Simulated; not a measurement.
## CH$_{6}$B$_{2}$Si: single-point calculation

CH$_{6}$B$_{2}$Si, computed with RKS B3LYP-D4/def2-TZVPP.

The geometry comes from this level: PBE0-D4/def2-TZVP.

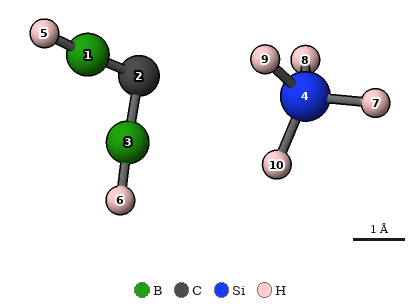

*The structure (ball-and-stick view, seen at a tilt; atoms are numbered from 1 in the order of the input).*

Bond lengths as drawn: B–C 1.37 Å, B–H 1.18 Å and H–Si 1.48 to 1.49 Å.

Summary

| quantity | value |
| --- | --- |
| outcome | converged |
| total energy | −10364.1521 eV |
| mean-field energy | −10363.8993 eV |
| dispersion energy | −0.2528 eV |
| SCF solution under orbital rotations | stable |
| hardware | 2 threads of AMD EPYC, 31 GiB of memory available, shared host |
| wall time | 1.2 s (CPU time 2.3 s) |
| peak memory | 0.35 GiB |

The input
```yaml
crystal:
  periodic: [false, false, false]
  atoms:
    - {symbol: B, position_ang: [-0.229576, 1.537041, -1.322147]}
    - {symbol: C, position_ang: [-0.855428, 0.382383, -0.946856]}
    - {symbol: B, position_ang: [-1.444828, 0.938281, 0.153402]}
    - {symbol: Si, position_ang: [0.837849, -1.938511, 1.245529]}
    - {symbol: H, position_ang: [0.332565, 2.500193, -1.696296]}
    - {symbol: H, position_ang: [-1.980327, 1.360276, 1.111757]}
    - {symbol: H, position_ang: [1.502164, -2.960771, 2.097497]}
    - {symbol: H, position_ang: [0.201239, -2.604556, 0.084290]}
    - {symbol: H, position_ang: [1.852309, -0.958789, 0.784652]}
    - {symbol: H, position_ang: [-0.193837, -1.241193, 2.056114]}
basis:
  gaussian: {orbitals: def2-TZVPP}
hamiltonian: {xc: {name: B3LYP}, dispersion: d4}
```

Command:
```bash
dft run in.yaml --threads 2 --pin off --events-out ev --progress --plain --max-ram 4352MiB
```

What the program printed
```
Functional definition: B3LYP
  name "B3LYP"
  cite "Stephens, Devlin, Chabalowski & Frisch, J. Phys. Chem. 98, 11623 (1994) doi:10.1021/j100096a001"
  cite "Becke, Phys. Rev. A 38, 3098 (1988) doi:10.1103/PhysRevA.38.3098"
  cite "Lee, Yang & Parr, Phys. Rev. B 37, 785 (1988) doi:10.1103/PhysRevB.37.785"
  cite "Vosko, Wilk & Nusair, Can. J. Phys. 58, 1200 (1980) doi:10.1139/p80-159"
  parameter a0 = 0.2
  parameter ax = 0.72
  parameter ac = 0.81
  exchange = (1 - a0 - ax)*slater_x + ax*b88_x + a0*exact_x
  correlation = (1 - ac)*vwn_rpa_c + ac*lyp_c
1163 factors; their error is unknown
mean field evaluation 1: about -10355.2349 eV, gradient 6.0e1 eV
mean field evaluation 2: about -10337.6911 eV, gradient 8.7e1 eV
mean field evaluation 4: about -10363.7749 eV, gradient 6.5e0 eV
mean field evaluation 8: about -10363.8921 eV, gradient 4.8e-2 eV
mean field evaluation 16: about -10363.8990 eV, gradient 2.5e-5 eV
mean field -10363.89900232 eV, -380.8662634322 hartree, gradient 2.5e-5 eV, S^2 0.000000; 0 other end points of the search recorded, 0 dependent functions left out
reference -10363.89931650 eV, -380.8662749781 hartree; 18, 18 occupied and 201, 201 virtual orbitals, 1163 factors
Total energy: -10364.15214413 eV, -380.8755662223 hartree
```
